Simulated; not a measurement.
**Molecular dynamics of C3H7In (part 1 of 2)**

The run: molecular dynamics of C3H7In. Method and program: RKS revPBE/def2-SVP.

The geometry comes from this level: PBE0-D4/def2-TZVP. Figures and captions count atoms from 1; the log counts them from 0 in places.

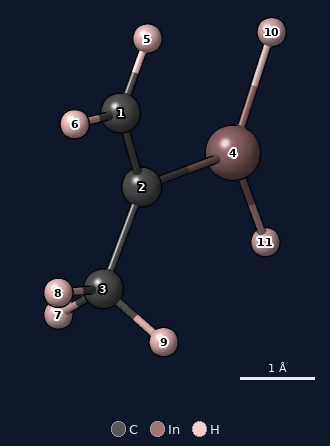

Figure 1. The input geometry (ball-and-stick view, seen at a tilt; atoms are numbered from 1 in the order of the input). Sticks mark near contacts.

### Input file
```yaml
crystal:
  periodic: [false, false, false]
  atoms:
    - {symbol: C, position_ang: [0.186704, 1.471330, 0.411497]}
    - {symbol: C, position_ang: [-0.011142, 0.181772, 0.134776]}
    - {symbol: C, position_ang: [-0.641383, -0.740798, 1.132108]}
    - {symbol: In, position_ang: [0.615114, -0.504172, -1.802346]}
    - {symbol: H, position_ang: [0.641468, 2.158971, -0.295563]}
    - {symbol: H, position_ang: [-0.102902, 1.899967, 1.372879]}
    - {symbol: H, position_ang: [-1.556450, -1.191384, 0.735051]}
    - {symbol: H, position_ang: [-0.895491, -0.221090, 2.062409]}
    - {symbol: H, position_ang: [0.023975, -1.573709, 1.380257]}
    - {symbol: H, position_ang: [1.326605, 0.671131, -2.849878]}
    - {symbol: H, position_ang: [0.413502, -2.152016, -2.281189]}
basis:
  gaussian: {orbitals: def2-SVP}
hamiltonian: {xc: {name: revPBE}}
md: {timestep: 0.5 fs, n_steps: 20, ensemble: nve, temperature: 300, initial_velocities: maxwell_boltzmann, seed: 540}
```

Run on 4 threads of Arm Neoverse V2, 23 GiB of memory available, shared host.

Launch command:
```bash
dft run in.yaml --threads 4 --pin off --events-out ev --progress --plain --max-ram 10444MiB
```

### The program's output
```
Functional definition: revPBE
  name "revPBE"
  cite "Zhang & Yang, Phys. Rev. Lett. 80, 890 (1998) doi:10.1103/PhysRevLett.80.890"
  cite "Perdew, Burke & Ernzerhof, Phys. Rev. Lett. 77, 3865 (1996) doi:10.1103/PhysRevLett.77.3865"
  parameter kappa = 1.245
  parameter beta = 0.06672455060314922
  exchange = pbe_x(kappa = kappa, mu = beta*pi^2/3)
  correlation = pbe_c(beta = beta)
1196 factors; their error is unknown
mean field evaluation 1: about -8384.4567 eV, gradient 6.2e1 eV
mean field evaluation 2: about -8330.1224 eV, gradient 1.3e2 eV
mean field evaluation 4: about -8395.1242 eV, gradient 9.8e0 eV
mean field evaluation 8: about -8395.3595 eV, gradient 7.9e-2 eV
mean field evaluation 16: about -8395.3156 eV, gradient 5.6e-5 eV
mean field -8395.31557236 eV, -308.5221567350 hartree, gradient 5.6e-5 eV, S^2 0.000000; 0 other end points of the search recorded, 0 dependent functions left out
the calculation of the forces begins
reference -8395.31563225 eV, -308.5221589358 hartree; 23, 23 occupied and 80, 80 virtual orbitals, 1196 factors
md step     0: t =     0.00 fs  T =   300.0 K  F+E_penalty+E_count = -8395.31557236 eV  E_kin = 0.349002 eV  conserved = -8394.96657037 eV  (28 SCF iters)
these checks for a lower state are left out or cut short: starts, cluster_reference, orbital_swaps, neighbouring_geometries, increment
1196 factors; their error is unknown
mean field -8395.31284999 eV, -308.5220566897 hartree, gradient 7.1e-6 eV, S^2 0.000000; 0 other end points of the search recorded, 0 dependent functions left out
[... from here on the field's lines of each further geometry are left out, up to the last ...]
md step     1: t =     0.50 fs  T =   297.7 K  F+E_penalty+E_count = -8395.31284999 eV  E_kin = 0.346278 eV  conserved = -8394.96657229 eV  (32 SCF iters)
md step     2: t =     1.00 fs  T =   285.5 K  F+E_penalty+E_count = -8395.29844426 eV  E_kin = 0.332093 eV  conserved = -8394.96635172 eV  (33 SCF iters)
md step     3: t =     1.50 fs  T =   266.2 K  F+E_penalty+E_count = -8395.27567825 eV  E_kin = 0.309659 eV  conserved = -8394.96601896 eV  (32 SCF iters)
md step     4: t =     2.00 fs  T =   244.0 K  F+E_penalty+E_count = -8395.24961121 eV  E_kin = 0.283893 eV  conserved = -8394.96571831 eV  (32 SCF iters)
md step     5: t =     2.50 fs  T =   222.9 K  F+E_penalty+E_count = -8395.22488132 eV  E_kin = 0.259338 eV  conserved = -8394.96554301 eV  (32 SCF iters)
md step     6: t =     3.00 fs  T =   205.2 K  F+E_penalty+E_count = -8395.20426914 eV  E_kin = 0.238771 eV  conserved = -8394.96549829 eV  (32 SCF iters)
md step     7: t =     3.50 fs  T =   191.7 K  F+E_penalty+E_count = -8395.18855344 eV  E_kin = 0.223026 eV  conserved = -8394.96552759 eV  (32 SCF iters)
md step     8: t =     4.00 fs  T =   182.0 K  F+E_penalty+E_count = -8395.17728512 eV  E_kin = 0.211711 eV  conserved = -8394.96557395 eV  (32 SCF iters)
md step     9: t =     4.50 fs  T =   175.4 K  F+E_penalty+E_count = -8395.16963911 eV  E_kin = 0.204024 eV  conserved = -8394.96561467 eV  (32 SCF iters)
md step    10: t =     5.00 fs  T =   171.2 K  F+E_penalty+E_count = -8395.16480342 eV  E_kin = 0.199145 eV  conserved = -8394.96565843 eV  (32 SCF iters)
md step    11: t =     5.50 fs  T =   168.7 K  F+E_penalty+E_count = -8395.16191703 eV  E_kin = 0.196198 eV  conserved = -8394.96571889 eV  (33 SCF iters)
md step    12: t =     6.00 fs  T =   166.9 K  F+E_penalty+E_count = -8395.15992020 eV  E_kin = 0.194129 eV  conserved = -8394.96579133 eV  (33 SCF iters)
md step    13: t =     6.50 fs  T =   164.9 K  F+E_penalty+E_count = -8395.15766069 eV  E_kin = 0.191815 eV  conserved = -8394.96584535 eV  (33 SCF iters)
md step    14: t =     7.00 fs  T =   162.0 K  F+E_penalty+E_count = -8395.15435595 eV  E_kin = 0.188516 eV  conserved = -8394.96583948 eV  (33 SCF iters)
md step    15: t =     7.50 fs  T =   158.6 K  F+E_penalty+E_count = -8395.15020078 eV  E_kin = 0.184453 eV  conserved = -8394.96574800 eV  (33 SCF iters)
md step    16: t =     8.00 fs  T =   155.7 K  F+E_penalty+E_count = -8395.14670507 eV  E_kin = 0.181115 eV  conserved = -8394.96559048 eV  (33 SCF iters)
md step    17: t =     8.50 fs  T =   155.5 K  F+E_penalty+E_count = -8395.14634399 eV  E_kin = 0.180904 eV  conserved = -8394.96544037 eV  (29 SCF iters)
md step    18: t =     9.00 fs  T =   159.9 K  F+E_penalty+E_count = -8395.15142319 eV  E_kin = 0.186027 eV  conserved = -8394.96539581 eV  (33 SCF iters)
md step    19: t =     9.50 fs  T =   169.4 K  F+E_penalty+E_count = -8395.16260626 eV  E_kin = 0.197084 eV  conserved = -8394.96552200 eV  (33 SCF iters)
the calculation of the forces begins
reference -8395.17802591 eV, -308.5171019961 hartree; 23, 23 occupied and 80, 80 virtual orbitals, 1196 factors
1196 factors; their error is unknown
mean field evaluation 192: about -8395.1780 eV, gradient 2.1e-3 eV
mean field -8395.17796659 eV, -308.5170998163 hartree, gradient 1.7e-5 eV, S^2 0.000000; 1 other end points of the search recorded, 0 dependent functions left out
the calculation of the forces begins
reference -8395.17802591 eV, -308.5171019961 hartree; 23, 23 occupied and 80, 80 virtual orbitals, 1196 factors
md step    20: t =    10.00 fs  T =   182.4 K  F+E_penalty+E_count = -8395.17796659 eV  E_kin = 0.212168 eV  conserved = -8394.96579845 eV  (30 SCF iters)
```

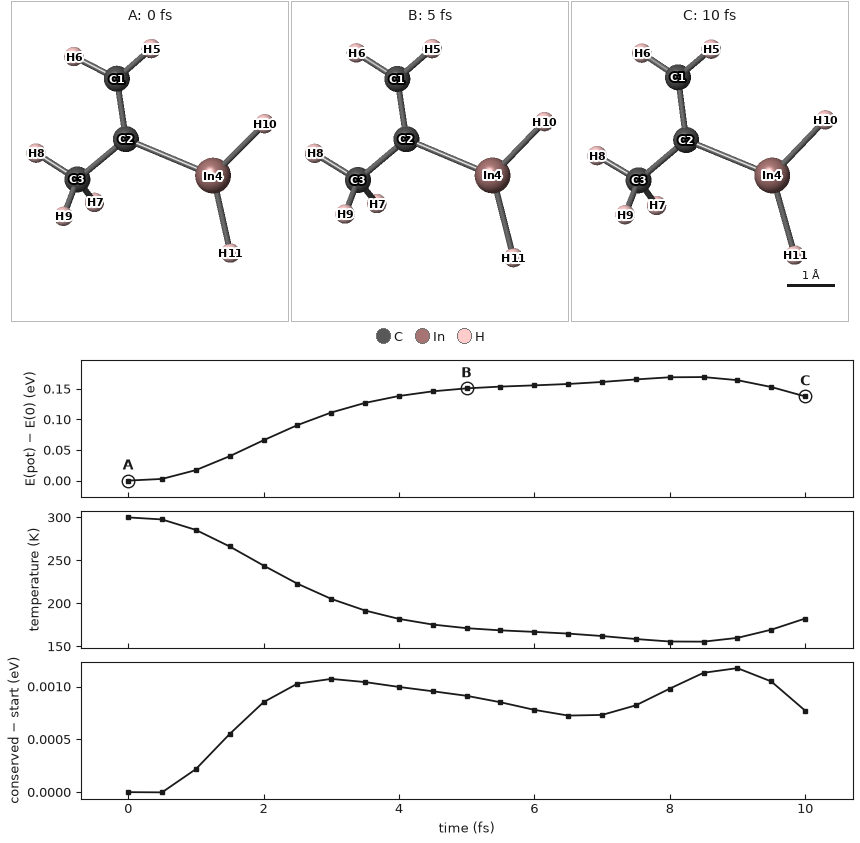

Figure 2. Frames of the molecular dynamics (ball-and-stick, seen at a tilt) above the curves, on which the letters mark them. The trajectory kept here has 21 frames over 10 fs. The temperature starts at 300 K, ranges from 156 to 300 K and averages 165 K over the second half. The potential energy ends 0.138 eV above its first value. The conserved quantity stays within 0.0012 eV. After an unweighted best fit of the last frame on the first, the root-mean-square displacement is 0.10 Å, and H6 has moved furthest (0.22 Å).

```
Total energy: -8395.17802591 eV, -308.5171019961 hartree
Atom 0 at     0.199996     1.498506     0.385780 Å, force     0.025635    -1.495779    -1.078476 eV/Å
Atom 1 at     0.049932     0.157709     0.121887 Å, force    -0.576211     1.309657     1.201927 eV/Å
Atom 2 at    -0.656134    -0.763631     1.097716 Å, force     1.403839    -0.302566    -0.425518 eV/Å
Atom 3 at     0.609583    -0.502301    -1.791010 Å, force     0.545580    -0.482802    -1.383493 eV/Å
Atom 4 at     0.756530     2.141448    -0.295301 Å, force     0.188090     0.373367    -0.304537 eV/Å
Atom 5 at    -0.298459     1.983964     1.205065 Å, force    -0.276409     0.436385     1.105147 eV/Å
Atom 6 at    -1.531643    -1.261028     0.677003 Å, force    -0.445939    -0.342103    -0.251258 eV/Å
Atom 7 at    -0.921875    -0.280678     2.032252 Å, force    -0.306390     0.458898     0.697254 eV/Å
Atom 8 at     0.111845    -1.544318     1.337534 Å, force    -0.495343    -0.115430     0.139858 eV/Å
Atom 9 at     1.287798     0.759695    -2.866287 Å, force    -0.094969    -0.263195     0.147747 eV/Å
Atom 10 at     0.366152    -2.185398    -2.387779 Å, force     0.032116     0.423569     0.151350 eV/Å
Dipole moment:    -0.102404     0.006088     0.226830 e Å
```

### Trajectory as extended XYZ (Å, eV, eV/Å), 19 of the 21 frames kept, from step=0 to step=20
```
11
Properties=species:S:1:pos:R:3:forces:R:3 step=0 time_fs=0.0 energy=-8395.31557 temperature=300.0
C     0.1867    1.4713    0.4115    0.1400   0.7372   0.0925
C    -0.0111    0.1818    0.1348   -0.1564  -0.7795  -0.0779
C    -0.6414   -0.7408    1.1321    0.0474   0.0539  -0.0833
In    0.6151   -0.5042   -1.8023    0.0718  -0.1041  -0.2370
H     0.6415    2.1590   -0.2956    0.2609   0.4322  -0.3831
H    -0.1029    1.9000    1.3729   -0.1510   0.2716   0.5299
H    -1.5564   -1.1914    0.7351   -0.4815  -0.2672  -0.1767
H    -0.8955   -0.2211    2.0624   -0.1479   0.2201   0.4926
H     0.0240   -1.5737    1.3803    0.3167  -0.4601   0.1494
H     1.3266    0.6711   -2.8499    0.1338   0.2094  -0.2039
H     0.4135   -2.1520   -2.2812   -0.0337  -0.3135  -0.1024
11
Properties=species:S:1:pos:R:3:forces:R:3 step=1 time_fs=0.5 energy=-8395.31285 temperature=297.7
C     0.1872    1.4689    0.4094    0.0836   1.1335   0.3735
C    -0.0067    0.1827    0.1331   -0.2820  -1.0118   0.0200
C    -0.6418   -0.7429    1.1303   -0.2989   0.4950  -0.0859
In    0.6148   -0.5039   -1.8016    0.0748  -0.2653  -0.3109
H     0.6473    2.1561   -0.2959    0.2555   0.4235  -0.3670
H    -0.1185    1.9113    1.3716   -0.0478   0.1020   0.2328
H    -1.5609   -1.1926    0.7284   -0.3240  -0.2243  -0.1010
H    -0.8971   -0.2203    2.0681   -0.0980   0.1001   0.2562
H     0.0292   -1.5574    1.3728    0.5149  -0.8089   0.2543
H     1.3228    0.6737   -2.8474    0.1399   0.2128  -0.2172
H     0.4101   -2.1635   -2.2897   -0.0180  -0.1565  -0.0548
11
Properties=species:S:1:pos:R:3:forces:R:3 step=2 time_fs=1.0 energy=-8395.29844 temperature=285.5
C     0.1877    1.4667    0.4074    0.0369   1.5411   0.6147
C    -0.0024    0.1834    0.1313   -0.4029  -1.2171   0.1187
C    -0.6422   -0.7450    1.1285   -0.6328   0.8678  -0.0726
In    0.6145   -0.5037   -1.8009    0.0816  -0.4164  -0.3907
H     0.6537    2.1541   -0.2971    0.2280   0.3841  -0.3172
H    -0.1342    1.9229    1.3709    0.0643  -0.0715  -0.0617
H    -1.5661   -1.1944    0.7214   -0.1436  -0.1722  -0.0147
H    -0.8989   -0.2192    2.0744   -0.0455  -0.0241   0.0134
H     0.0357   -1.5430    1.3659    0.6745  -1.0977   0.3423
H     1.3194    0.6768   -2.8455    0.1419   0.2098  -0.2245
H     0.4067   -2.1755   -2.2983   -0.0024  -0.0039  -0.0077
11
Properties=species:S:1:pos:R:3:forces:R:3 step=3 time_fs=1.5 energy=-8395.27568 temperature=266.2
C     0.1883    1.4649    0.4056    0.0049   1.9335   0.7957
C     0.0018    0.1839    0.1296   -0.5164  -1.3868   0.2171
C    -0.6428   -0.7468    1.1267   -0.9007   1.1319  -0.0436
In    0.6142   -0.5035   -1.8002    0.0925  -0.5534  -0.4750
H     0.6607    2.1532   -0.2991    0.1811   0.3186  -0.2397
H    -0.1498    1.9343    1.3701    0.1760  -0.2354  -0.3279
H    -1.5717   -1.1966    0.7145    0.0431  -0.1178   0.0747
H    -0.9008   -0.2182    2.0807    0.0045  -0.1413  -0.2159
H     0.0438   -1.5313    1.3599    0.7623  -1.2901   0.4026
H     1.3163    0.6804   -2.8442    0.1399   0.2004  -0.2256
H     0.4032   -2.1874   -2.3069    0.0128   0.1402   0.0377
11
Properties=species:S:1:pos:R:3:forces:R:3 step=4 time_fs=2.0 energy=-8395.24961 temperature=244.0
C     0.1888    1.4634    0.4039   -0.0108   2.2853   0.9075
C     0.0060    0.1841    0.1280   -0.6195  -1.5133   0.3145
C    -0.6436   -0.7484    1.1248   -1.0591   1.2611   0.0012
In    0.6139   -0.5032   -1.7995    0.1075  -0.6738  -0.5625
H     0.6681    2.1529   -0.3016    0.1196   0.2347  -0.1431
H    -0.1649    1.9452    1.3685    0.2795  -0.3798  -0.5485
H    -1.5771   -1.1991    0.7077    0.2212  -0.0671   0.1599
H    -0.9028   -0.2176    2.0865    0.0482  -0.2429  -0.4168
H     0.0537   -1.5226    1.3548    0.7525  -1.3620   0.4282
H     1.3135    0.6845   -2.8433    0.1339   0.1848  -0.2207
H     0.3998   -2.1989   -2.3154    0.0270   0.2730   0.0803
11
Properties=species:S:1:pos:R:3:forces:R:3 step=6 time_fs=3.0 energy=-8395.20427 temperature=205.2
C     0.1898    1.4618    0.4010   -0.0012   2.7822   0.9282
C     0.0139    0.1836    0.1249   -0.7864  -1.6146   0.5055
C    -0.6457   -0.7509    1.1211   -0.9769   1.1186   0.1244
In    0.6132   -0.5029   -1.7981    0.1487  -0.8594  -0.7410
H     0.6836    2.1540   -0.3075   -0.0228   0.0468   0.0682
H    -0.1930    1.9639    1.3609    0.4407  -0.5854  -0.8204
H    -1.5861   -1.2044    0.6955    0.5051   0.0061   0.2958
H    -0.9062   -0.2182    2.0948    0.1068  -0.3792  -0.6963
H     0.0786   -1.5149    1.3477    0.4225  -1.1495   0.3755
H     1.3089    0.6939   -2.8432    0.1117   0.1369  -0.1941
H     0.3932   -2.2199   -2.3318    0.0518   0.4974   0.1542
```

Time and hardware: the run behind this (11 atoms in its input) took 24 s of wall time on 4 threads of Arm Neoverse V2. The machine was shared, so the time is rough. The program was a development build.
